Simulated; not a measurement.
Geometry relaxation, with input and output: H$_{2}$

- system: H$_{2}$
- method: RKS PBE0-D4/def2-TZVP

Figures and captions count atoms from 1; the log counts them from 0 in places.

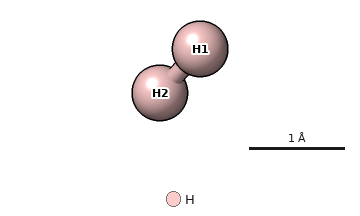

Fig. 1: The structure as given in the input (ball-and-stick view, seen at an oblique angle; atoms are numbered from 1 in the order of the input).

### Input file
```yaml
crystal:
  periodic: [false, false, false]
  atoms:
    - {symbol: H, position_ang: [0.516477, 0.301873, 1.984493]}
    - {symbol: H, position_ang: [0.203064, 0.980478, 1.928299]}
basis:
  gaussian: {orbitals: def2-TZVP}
hamiltonian: {xc: pbe0, dispersion: d4}
relax: {f_tol: 0.005, max_steps: 200}
```

Hardware: 4 threads of Arm Neoverse V1, 23 GiB of memory available, shared host.

Run as:
```bash
dft run in.yaml --threads 4 --pin off --events-out ev --progress --plain --max-ram 9574MiB
```

### Log
```
Functional definition: PBE0
  name "PBE0"
  cite "Adamo & Barone, J. Chem. Phys. 110, 6158 (1999) doi:10.1063/1.478522"
  cite "Perdew, Burke & Ernzerhof, Phys. Rev. Lett. 77, 3865 (1996) doi:10.1103/PhysRevLett.77.3865"
  parent pbe
  parameter a = 0.25
  parameter kappa = 0.804
  parameter beta = 0.06672455060314922
  exchange = (1 - a)*pbe_x(kappa = kappa, mu = beta*pi^2/3) + a*exact_x
  correlation = pbe_c(beta = beta)
88 factors; their error is unknown
mean field evaluation 1: about -31.7051 eV, gradient 5.0e0 eV
mean field evaluation 2: about -31.7886 eV, gradient 7.3e-1 eV
mean field evaluation 4: about -31.7884 eV, gradient 5.9e-2 eV
mean field evaluation 8: about -31.7884 eV, gradient 1.7e-5 eV
mean field -31.78843487 eV, -1.1682034346 hartree, gradient 1.7e-5 eV, S^2 0.000000; 0 other end points of the search recorded, 0 dependent functions left out
the calculation of the forces begins
reference -31.78845076 eV, -1.1682040184 hartree; 1, 1 occupied and 11, 11 virtual orbitals, 88 factors
relax step   1: F+E_penalty+E_count = -31.79004264 eV  Δ(F+E_penalty+E_count) = +0.000e0 eV  max|allowed force component| = 1.124e-1 eV/Å  Δτ_max = 0.0000 Å  (15 SCF iters, accepted)
these checks for a lower state are left out or cut short: starts, cluster_reference, orbital_swaps, neighbouring_geometries, increment
88 factors; their error is unknown
mean field evaluation 16: about -31.7887 eV, gradient 8.2e-6 eV
mean field -31.78865266 eV, -1.1682114380 hartree, gradient 8.2e-6 eV, S^2 0.000000; 0 other end points of the search recorded, 0 dependent functions left out
the calculation of the forces begins
reference -31.78866852 eV, -1.1682120210 hartree; 1, 1 occupied and 11, 11 virtual orbitals, 88 factors
relax step   2: F+E_penalty+E_count = -31.79025922 eV  Δ(F+E_penalty+E_count) = -2.166e-4 eV  max|allowed force component| = 2.183e-3 eV/Å  Δτ_max = 0.0017 Å  (18 SCF iters, accepted)
88 factors; their error is unknown
mean field -31.78865266 eV, -1.1682114380 hartree, gradient 8.1e-6 eV, S^2 0.000000; 1 other end points of the search recorded, 0 dependent functions left out
the calculation of the forces begins
reference -31.78866852 eV, -1.1682120210 hartree; 1, 1 occupied and 11, 11 virtual orbitals, 88 factors
Total energy: -31.79027508 eV, -1.1682710610 hartree
Atom 0 at     0.515764     0.303416     1.984365 Å, force    -0.001008     0.002183    -0.000181 eV/Å
Atom 1 at     0.203777     0.978935     1.928427 Å, force     0.001008    -0.002183     0.000181 eV/Å
Dipole moment:     0.000000    -0.000000     0.000000 e Å
```

### Trajectory as extended XYZ (Å, eV, eV/Å), 2 frames, from step=1 to step=2
```
2
Properties=species:S:1:pos:R:3:forces:R:3 step=1 energy=-31.79004
H     0.5165    0.3019    1.9845   -0.0519   0.1124  -0.0093
H     0.2031    0.9805    1.9283    0.0519  -0.1124   0.0093
2
Properties=species:S:1:pos:R:3:forces:R:3 step=2 energy=-31.79026
H     0.5158    0.3034    1.9844   -0.0010   0.0022  -0.0002
H     0.2038    0.9789    1.9284    0.0010  -0.0022   0.0002
```

### Key numbers

```csv
quantity,value
outcome,converged
total energy,−31.7903 eV
mean-field energy,−31.7887 eV
dispersion energy,−0.0016 eV
SCF solution under orbital rotations,stable
largest force (length of the vector) at the end,0.002 eV/Å
dipole moment,0.00 D
peak memory,0.44 GiB
```

The PBE0-D4/def2-TZVP relaxation behind this (2 atoms in its input) took 0.15 s of wall time on 4 threads of Arm Neoverse V1. The machine was shared, and the program was a development build.
